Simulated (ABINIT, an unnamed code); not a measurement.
## Re (Rhenium): heat capacity C_V against temperature, fitted and tested on a withheld row

System: Re (Rhenium), 2 Re in the cell, space group P6_3/mmc. Cell as run: a = 2.774, b = 2.774, c = 4.488 Å, angles 90.0, 90.0, 120.0°, 2 atoms.

Method: DFT PBE, scalar-relativistic, plane waves, PseudoDojo norm-conserving pseudopotentials (ABINIT 10.8.3). Settings shared by all rows: cutoff 30 Ha, 12×12×6 k-mesh, nonlocal form Legendre, Gaussian occupations, smearing width 0.01 Ha, 3×3×2 q-mesh, DOS mesh 19×19×10. The base run prints -0.33 GPa, mostly the error of a finite basis; the relaxation, with a smoothed and higher cutoff, had brought the cell to rest. These are harmonic frequencies at zero temperature: anharmonic shifts and linewidths and thermal expansion are left out. Spin-orbit coupling is left out, which can matter for the heavy elements here. Electron-phonon sums were run after this but are left out, since no second program bore their λ out within 30 %; a λ that a log prints is not taken as a result. The q mesh stands for a supercell only 8.3 Å across, so branches between the solved wavevectors are rough. The cutoff lies under the value recommended for these files.

Harmonic thermodynamic functions per atom, summed over the density of states scaled to three modes an atom; melting is ignored.

Results; the value marked ? is withheld:

```
temperature (K)  heat capacity C_V (J/mol-atom/K)
              0                              0.00
             50                              8.96
            100                             18.40
            200                             23.02
            300                                 ?
            400                             24.44
            500                             24.62
            600                             24.72
            700                             24.78
            800                             24.82
            900                             24.84
           1000                             24.86
```

Q: Fit the rows given and predict the heat capacity C_V at temperature = 300 K.

**Law.** At high temperature the harmonic heat capacity approaches 3R as C_V = 3R (1 − Θ²/20T² + b/T⁴), a parabola in 1/T², with Θ the second-moment Debye temperature. Only rows above 0.85 × 3R are used. In symbols, C_V = c0 + c1 w + c2 w², w = 10⁴/T², with heat capacity C_V in J/mol-atom/K.

**Fit.** Least squares on 8 rows gives c0 = 24.9436, c1 = -8.1546 and c2 = 1.8398.

```
temperature (K)         w  computed     fit  computed − fit
            200      0.25     23.02  23.020           0.000
            400    0.0625     24.44  24.441          -0.001
            500      0.04     24.62  24.620           0.000
            600  0.027778     24.72  24.719           0.001
            700  0.020408     24.78  24.778           0.002
            800  0.015625     24.82  24.817           0.003
            900  0.012346     24.84  24.843          -0.003
           1000      0.01     24.86  24.862          -0.002
```

The intercept, 24.94, stands against 3R = 24.94 J/(mol K). From the linear term, Θ = √(−20 × 10⁴ c1 / c0) = 256 K.

**Prediction.** At temperature = 300 K, w = 0.11111, so the law predicts 24.060 J/mol-atom/K. The computed value is 24.06 J/mol-atom/K, within one unit of its last digit of the prediction. The row lies between fitted rows, so this is an interpolation. The miss is of the size of the rounding of the printed values.

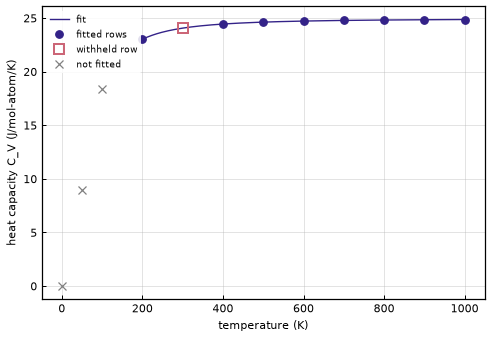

The rows, the fitted law and the withheld row.

Measured cost of this study's runs, whether or not they are used above (ABINIT, PBE, Re, 2 atoms, k-mesh 12×12×6, cutoff 30 Ha), on shared hosts:

| run | q-mesh | hardware | wall time |
| --- | --- | --- | --- |
| single point | – | 16 MPI ranks of Arm Neoverse V2 | 7.7 s |
| phonons by linear response | 3×3×2 | 16 MPI ranks of Arm Neoverse V2 | 12 min |
| phonon density of states | 3×3×2 | 1 thread of Arm Neoverse V2 | 0.61 s |

Each time is that of one step. Some steps read the files of earlier runs, which need not all be listed here.

[Host names and launcher messages were left out of these logs when they were recorded.]

[Logs are printed without paths, hosts, clocks, repeated set-up lines and the standing remarks that a program may print on its own settings, such as how far it seeks lower states.]

[Hosts, paths, dates, database ids (printed as entryN), source tags and the programs' standing remarks are cut or masked in the printed files.]
